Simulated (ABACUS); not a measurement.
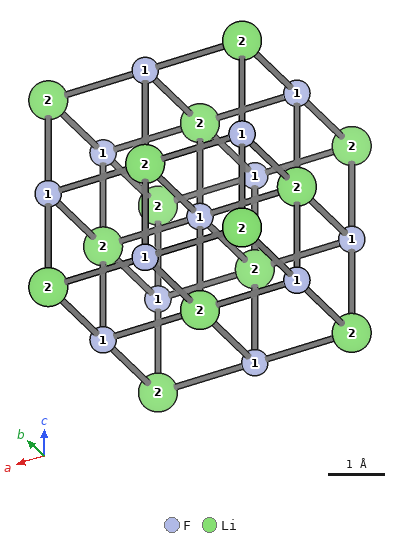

*The input geometry (ball-and-stick view of the cell 4 times as large as that of the calculation, set on its symmetry axes, seen at an oblique angle; atoms are numbered from 1 in the order of the input).*

Band-structure run of LiF

- system: LiF (Fm-3m, 2 atoms in the cell)
- method: Kohn-Sham DFT of a periodic cell, PBE, PseudoDojo NC SR 0.4.1 PBE standard, no spin polarisation (ABACUS 3.10.1)

The structure derives from an entry of the Crystallography Open Database. It belongs to a series of runs on one base structure; here: bands on the converged density.

## Input file
```
INPUT_PARAMETERS
suffix              LiF
calculation         nscf
basis_type          pw
pseudo_dir          ./
symmetry            -1
dft_functional      pbe
ecutwfc             84.0
pseudo_rcut         10
nspin               1
nbands              15
ks_solver           dav
smearing_method     fd
smearing_sigma      0.00367493
scf_thr             1e-08
scf_nmax            100
mixing_type         broyden
mixing_beta         0.7
init_chg            file
pw_diag_thr         1e-07
out_band            1
kpar                4
```

## File STRU
```
ATOMIC_SPECIES
F 18.9984 F.upf
Li 6.9400 Li.upf

LATTICE_CONSTANT
1.8897261246

LATTICE_VECTORS
0.0000000000 2.0140000000 2.0140000000
2.0140000000 0.0000000000 2.0140000000
2.0140000000 2.0140000000 0.0000000000

ATOMIC_POSITIONS
Direct

F
0.0
1
0.5000000000 0.5000000000 0.5000000000 1 1 1

Li
0.0
1
0.0000000000 0.0000000000 0.0000000000 1 1 1
```

## File KPT
```
K_POINTS
12
Line
0.00000000 0.00000000 0.00000000 10 // G
0.50000000 0.00000000 0.50000000 10 // X
0.50000000 0.25000000 0.75000000 10 // W
0.37500000 0.37500000 0.75000000 10 // K
0.00000000 0.00000000 0.00000000 10 // G
0.50000000 0.50000000 0.50000000 10 // L
0.62500000 0.25000000 0.62500000 10 // U
0.50000000 0.25000000 0.75000000 10 // W
0.50000000 0.50000000 0.50000000 10 // L
0.37500000 0.37500000 0.75000000 1 // K
0.62500000 0.25000000 0.62500000 10 // U
0.50000000 0.00000000 0.50000000 1 // X
```

Launched with:
```bash
OMP_NUM_THREADS=1 mpirun -np 4 abacus > log
```

## What the program printed
```
ABACUS v3.10.1

               Atomic-orbital Based Ab-initio Computation at UStc

 ------------------------------------------------------------------------------------

 READING GENERAL INFORMATION
                           global_out_dir = OUT.LiF/
                           global_in_card = INPUT
                               pseudo_dir = ./
                              orbital_dir =
                                    DSIZE = 4
                                    GSIZE = 1

 READING UNITCELL INFORMATION
                                    ntype = 2
                  lattice constant (Bohr) = 1.88973
              lattice constant (Angstrom) = 1

 READING ATOM TYPE 1
                               atom label = F
                      L=0, number of zeta = 1
                      L=1, number of zeta = 1
                      L=2, number of zeta = 1
             number of atom for this type = 1

 READING ATOM TYPE 2
                               atom label = Li
                      L=0, number of zeta = 1
                      L=1, number of zeta = 1
                      L=2, number of zeta = 1
             number of atom for this type = 1

                        TOTAL ATOM NUMBER = 2
DIRECT COORDINATES
    atom                   x                   y                   z     mag                  vx                  vy                  vz
taud_F1            0.5000000000        0.5000000000        0.5000000000  0.0000        0.0000000000        0.0000000000        0.0000000000
taud_Li1            0.0000000000        0.0000000000        0.0000000000  0.0000        0.0000000000        0.0000000000        0.0000000000

                          Volume (Bohr^3) = 110.257
                             Volume (A^3) = 16.3383

 Lattice vectors: (Cartesian coordinate: in unit of a_0)
                   +0              +2.014              +2.014
               +2.014                  +0              +2.014
               +2.014              +2.014                  +0
 Reciprocal vectors: (Cartesian coordinate: in unit of 2 pi/a_0)
            -0.248262           +0.248262           +0.248262
            +0.248262           -0.248262           +0.248262
            +0.248262           +0.248262           -0.248262
 The esolver type has been set to : ksdft_pw

                PAO radial cut off (Bohr) = 10

 Read in pseudopotential file is F.upf
                     pseudopotential type = NC
          exchange-correlation functional = PBE
                 nonlocal core correction = 1
                        valence electrons = 7
                                     lmax = 2
                           number of zeta = 2
                     number of projectors = 5
                           L of projector = 0
                           L of projector = 0
                           L of projector = 1
                           L of projector = 1
                           L of projector = 2
                PAO radial cut off (Bohr) = 10

 Read in pseudopotential file is Li.upf
                     pseudopotential type = NC
          exchange-correlation functional = PBE
                 nonlocal core correction = 0
                        valence electrons = 3
                                     lmax = 1
                           number of zeta = 2
                     number of projectors = 4
                           L of projector = 0
                           L of projector = 0
                           L of projector = 1
                           L of projector = 1
     initial pseudo atomic orbital number = 6

 SETUP THE ELECTRONS NUMBER
             electron number of element F = 7
       total electron number of element F = 7
            electron number of element Li = 3
      total electron number of element Li = 3
            AUTOSET number of electrons:  = 10
                           occupied bands = 5
                                   NBANDS = 15
                                   NLOCAL = 18

%%%%%%%%%%%%%%%%%%%%%%%%%%%%%%%%%%%%%%%%%%%%%%%%%%%%%%%%%%%%%%%%%%%%%%%%%%%%%%%%%%%%%%%%%%%%%%%%%%%%%%%%%%
 Warning: the number of valence electrons in pseudopotential > 1 for Li: [He] 2s1
 Pseudopotentials with additional electrons can yield (more) accurate outcomes, but may be less efficient.
 If you're confident that your chosen pseudopotential is appropriate, you can safely ignore this warning.
%%%%%%%%%%%%%%%%%%%%%%%%%%%%%%%%%%%%%%%%%%%%%%%%%%%%%%%%%%%%%%%%%%%%%%%%%%%%%%%%%%%%%%%%%%%%%%%%%%%%%%%%%%

 SETUP THE PLANE WAVE BASIS
 energy cutoff for charge/potential (unit:Ry) = 336
            fft grid for charge/potential = [ 32, 32, 32 ]
                        fft grid division = [ 1, 1, 1 ]
        big fft grid for charge/potential = [ 32, 32, 32 ]
                                     nbxx = 32768
                                     nrxx = 32768

 SETUP PLANE WAVES FOR CHARGE/POTENTIAL
                    number of plane waves = 11575
                         number of sticks = 673

 PARALLEL PW FOR CHARGE/POTENTIAL
     PROC   COLUMNS(POT)             PW
        1            673          11575
 --------------- sum -------------------
        1            673          11575
                            number of |g| = 167
                                  max |g| = 30.324
                                  min |g| = 0

----------- Double Check Mixing Parameters Begin ------------
mixing_type: broyden
mixing_beta: 0.7
mixing_gg0: 1
mixing_gg0_min: 0.1
mixing_ndim: 8
----------- Double Check Mixing Parameters End ------------

 SETUP K-POINTS
                                    nspin = 1
                                   nkstot = 102
K-POINTS DIRECT COORDINATES
 KPOINTS    DIRECT_X    DIRECT_Y    DIRECT_Z  WEIGHT
       1  0.00000000  0.00000000  0.00000000  1.0000
       2  0.05000000  0.00000000  0.05000000  1.0000
       3  0.10000000  0.00000000  0.10000000  1.0000
       4  0.15000000  0.00000000  0.15000000  1.0000
       5  0.20000000  0.00000000  0.20000000  1.0000
       6  0.25000000  0.00000000  0.25000000  1.0000
       7  0.30000000  0.00000000  0.30000000  1.0000
       8  0.35000000  0.00000000  0.35000000  1.0000
       9  0.40000000  0.00000000  0.40000000  1.0000
      10  0.45000000  0.00000000  0.45000000  1.0000
      11  0.50000000  0.00000000  0.50000000  1.0000
      12  0.50000000  0.02500000  0.52500000  1.0000
      13  0.50000000  0.05000000  0.55000000  1.0000
      14  0.50000000  0.07500000  0.57500000  1.0000
      15  0.50000000  0.10000000  0.60000000  1.0000
      16  0.50000000  0.12500000  0.62500000  1.0000
      17  0.50000000  0.15000000  0.65000000  1.0000
      18  0.50000000  0.17500000  0.67500000  1.0000
      19  0.50000000  0.20000000  0.70000000  1.0000
      20  0.50000000  0.22500000  0.72500000  1.0000
      21  0.50000000  0.25000000  0.75000000  1.0000
      22  0.48750000  0.26250000  0.75000000  1.0000
      23  0.47500000  0.27500000  0.75000000  1.0000
      24  0.46250000  0.28750000  0.75000000  1.0000
      25  0.45000000  0.30000000  0.75000000  1.0000
      26  0.43750000  0.31250000  0.75000000  1.0000
      27  0.42500000  0.32500000  0.75000000  1.0000
      28  0.41250000  0.33750000  0.75000000  1.0000
      29  0.40000000  0.35000000  0.75000000  1.0000
      30  0.38750000  0.36250000  0.75000000  1.0000
[... 72 further k points ...]

           k-point number in this process = 26
       minimum distributed K point number = 25

[... K-POINTS CARTESIAN COORDINATES: 26 rows ...]

[... K-POINTS DIRECT COORDINATES: 26 rows ...]

 SETUP PLANE WAVES FOR WAVE FUNCTIONS
     energy cutoff for wavefunc (unit:Ry) = 84
              fft grid for wave functions = [ 32, 32, 32 ]
                    number of plane waves = 1917
                         number of sticks = 199

 PARALLEL PW FOR WAVE FUNCTIONS
     PROC   COLUMNS(POT)             PW
        1            199           1917
 --------------- sum -------------------
        1            199           1917

 SETUP NONLOCAL PSEUDOPOTENTIALS IN PLANE WAVE BASIS
 F non-local projectors:
 projector 1 L=0
 projector 2 L=0
 projector 3 L=1
 projector 4 L=1
 projector 5 L=2
 Li non-local projectors:
 projector 1 L=0
 projector 2 L=0
 projector 3 L=1
 projector 4 L=1
      TOTAL NUMBER OF NONLOCAL PROJECTORS = 21

 Init Non-Local PseudoPotential table :
 Init Non-Local-Pseudopotential done.

                                     npwx = 1459

 Make real space PAO into reciprocal space.
       max mesh points in Pseudopotential = 1001
     dq(describe PAO in reciprocal space) = 0.01
                                    max q = 1104

 number of pseudo atomic orbitals for F is 2

 number of pseudo atomic orbitals for Li is 2
WARNING: norm of atomic wavefunction # 2 of atomic type Li is 0.997717, renormalized

 -------------------------------------------
 NONSELF-CONSISTENT
 -------------------------------------------
                                 init_chg = file
 try to read charge from file
 Read in the charge density: OUT.LiF//LiF-CHARGE-DENSITY.restart

 PW ALGORITHM --------------- ION=   1  ELEC=   1--------------------------------
 k(1/102) Iter steps (avg)=8 threshold=1e-07
 k(2/102) Iter steps (avg)=9 threshold=1e-07
 k(3/102) Iter steps (avg)=10 threshold=1e-07
 k(4/102) Iter steps (avg)=10 threshold=1e-07
 k(5/102) Iter steps (avg)=11 threshold=1e-07
 k(6/102) Iter steps (avg)=13 threshold=1e-07
 k(7/102) Iter steps (avg)=15 threshold=1e-07
 k(8/102) Iter steps (avg)=19 threshold=1e-07
 k(9/102) Iter steps (avg)=17 threshold=1e-07
 k(10/102) Iter steps (avg)=18 threshold=1e-07
 k(11/102) Iter steps (avg)=18 threshold=1e-07
 k(12/102) Iter steps (avg)=17 threshold=1e-07
 k(13/102) Iter steps (avg)=17 threshold=1e-07
 k(14/102) Iter steps (avg)=18 threshold=1e-07
 k(15/102) Iter steps (avg)=19 threshold=1e-07
 k(16/102) Iter steps (avg)=19 threshold=1e-07
 k(17/102) Iter steps (avg)=19 threshold=1e-07
 k(18/102) Iter steps (avg)=20 threshold=1e-07
 k(19/102) Iter steps (avg)=17 threshold=1e-07
 k(20/102) Iter steps (avg)=18 threshold=1e-07
 k(21/102) Iter steps (avg)=18 threshold=1e-07
 k(22/102) Iter steps (avg)=18 threshold=1e-07
 k(23/102) Iter steps (avg)=18 threshold=1e-07
 k(24/102) Iter steps (avg)=20 threshold=1e-07
 k(25/102) Iter steps (avg)=18 threshold=1e-07
 k(26/102) Iter steps (avg)=19 threshold=1e-07
[... levels at 26 k points of this process ...]

 Density error is 0.00000000000
                          Error Threshold = 1.00000000000e-07
----------------------------------------------------------
     Energy           Rydberg                 eV
----------------------------------------------------------
 E_KohnSham     -64.0121637317       -870.9301680601
 E_KS(sigma->0) -64.0121637317       -870.9301680601
 E_Harris       -64.0121637317       -870.9301680601
 E_band         -8.7266811397        -118.7325881284
 E_one_elec     -25.1373655060       -342.0114035903
 E_Hartree      16.6786423770        226.9245712321
 E_xc           -14.6051639392       -198.7134497978
 E_Ewald        -40.9482766635       -557.1298859041
 E_entropy(-TS) -0.0000000000        -0.0000000000
 E_descf        0.0000000000         0.0000000000
 E_exx          0.0000000000         0.0000000000
 E_Fermi        0.1771301509         2.4099793394
----------------------------------------------------------

 charge density convergence is achieved
 final etot is -870.93016806 eV
 EFERMI = 2.4099793394 eV

 STATE ENERGY(eV) AND OCCUPATIONS    NSPIN == 1
 1/26 kpoint (Cartesian) = 0.0000 0.0000 0.0000 (1459 pws)
       1       -39.9375      0.0196078
       2       -18.9855      0.0196078
       3       0.906889      0.0196078
       4       0.906889      0.0196078
       5       0.906889      0.0196078
       6        10.0215    1.51351e-68
       7        24.8957        0.00000
       8        24.8957        0.00000
       9        24.8957        0.00000
      10        25.3114        0.00000
      11        25.3114        0.00000
      12        25.3114        0.00000
      13        28.2866        0.00000
      14        32.4823        0.00000
      15        32.4823        0.00000

 2/26 kpoint (Cartesian) = 0.0000 0.024826 0.0000 (1443 pws)
       1       -39.9356      0.0196078
       2       -18.9723      0.0196078
       3       0.841026      0.0196078
       4       0.881756      0.0196078
       5       0.881756      0.0196078
       6        10.1256    1.88652e-69
       7        23.9697        0.00000
       8        23.9697        0.00000
       9        24.4902        0.00000
      10        24.5154        0.00000
      11        26.4634        0.00000
      12        26.4634        0.00000
      13        29.2675        0.00000
      14        32.5706        0.00000
      15        32.9744        0.00000

 3/26 kpoint (Cartesian) = 0.0000 0.049652 0.0000 (1427 pws)
       1       -39.9301      0.0196078
       2       -18.9332      0.0196078
       3       0.647826      0.0196078
       4       0.809066      0.0196078
       5       0.809067      0.0196078
       6        10.4319    4.12283e-72
       7        23.0819        0.00000
       8        23.0819        0.00000
       9        23.1758        0.00000
      10        23.5560        0.00000
      11        28.0236        0.00000
      12        28.0236        0.00000
      13        31.1615        0.00000
      14        32.8351        0.00000
      15        34.0920        0.00000

 4/26 kpoint (Cartesian) = 0.0000 0.074479 0.0000 (1427 pws)
       1       -39.9217      0.0196078
       2       -18.8693      0.0196078
       3       0.340792      0.0196078
       4       0.696602      0.0196078
       5       0.696602      0.0196078
       6        10.9229    2.23992e-76
       7        21.8770        0.00000
       8        22.3953        0.00000
       9        22.3953        0.00000
      10        22.4950        0.00000
      11        29.8109        0.00000
      12        29.8109        0.00000
      13        33.2741        0.00000
      14        33.3842        0.00000
      15        35.2029        0.00000

 5/26 kpoint (Cartesian) = 0.0000 0.099305 0.0000 (1427 pws)
       1       -39.9112      0.0196078
       2       -18.7835      0.0196078
       3     -0.0566945      0.0196078
       4       0.556222      0.0196078
       5       0.556222      0.0196078
       6        11.5711    5.24207e-82
       7        20.7190        0.00000
       8        21.5130        0.00000
       9        21.8946        0.00000
      10        21.8946        0.00000
      11        31.8114        0.00000
      12        31.8114        0.00000
      13        33.8844        0.00000
      14        35.8176        0.00000
      15        35.8354        0.00000

 6/26 kpoint (Cartesian) = 0.0000 0.12413 0.0000 (1427 pws)
       1       -39.8997      0.0196078
       2       -18.6811      0.0196078
       3      -0.510939      0.0196078
       4       0.402366      0.0196078
       5       0.402366      0.0196078
       6        12.3401    1.09800e-88
       7        19.7273        0.00000
       8        20.6790        0.00000
       9        21.5548        0.00000
      10        21.5548        0.00000
      11        34.0086        0.00000
      12        34.0086        0.00000
      13        34.6596        0.00000
      14        35.8210        0.00000
      15        38.4897        0.00000

[... levels at 20 further k points ...]

 --------------------------------------------
 !FINAL_ETOT_IS -870.9301680600925 eV
 --------------------------------------------

 Output bands in file: OUT.LiF/BANDS_1.dat
```

## Standard output
```
ABACUS v3.10.1

               Atomic-orbital Based Ab-initio Computation at UStc

%%%%%%%%%%%%%%%%%%%%%%%%%%%%%%%%%%%%%%%%%%%%%%%%%%%%%%%%%%%%%%%%%%%%%%%%%%%%%%%%%%%%%%%%%%%%%%%%%%%%%%%%%
 Warning: the number of valence electrons in pseudopotential > 1 for Li: [He] 2s1
 Pseudopotentials with additional electrons can yield (more) accurate outcomes, but may be less efficient.
 If you're confident that your chosen pseudopotential is appropriate, you can safely ignore this warning.
%%%%%%%%%%%%%%%%%%%%%%%%%%%%%%%%%%%%%%%%%%%%%%%%%%%%%%%%%%%%%%%%%%%%%%%%%%%%%%%%%%%%%%%%%%%%%%%%%%%%%%%%%

 UNIFORM GRID DIM        : 32 * 32 * 32
 UNIFORM GRID DIM(BIG)   : 32 * 32 * 32
 ---------------------------------------------------------
 ---------------------------------------------------------
 SPIN    KPOINTS         PROCESSORS  THREADS
 1       102             4           4
 ---------------------------------------------------------
 Use plane wave basis
 ---------------------------------------------------------
 ELEMENT NATOM       XC
 F       1
 Li      1
 ---------------------------------------------------------
 Initial plane wave basis and FFT box
 ---------------------------------------------------------
 -------------------------------------------
 NONSELF-CONSISTENT :
 -------------------------------------------
 START CHARGE      : file
 ITER       ETOT/eV          EDIFF/eV         DRHO     TIME/s
 DA1     -8.70930168e+02   0.00000000e+00   0.0000e+00   1.81
```

## Key numbers

- outcome: converged
- space group (tolerance 0.01 Å): Fm-3m (225)
- electrons treated: 10
- Fermi energy of the self-consistent step: 2.285 eV
- gap on the band path: 9.11 eV
- hardware: 4 threads of Intel Xeon (Sapphire Rapids), 16 GiB of memory available, shared host
- wall time: 2.2 s (CPU time 8.4 s)
- peak memory: 0.36 GiB
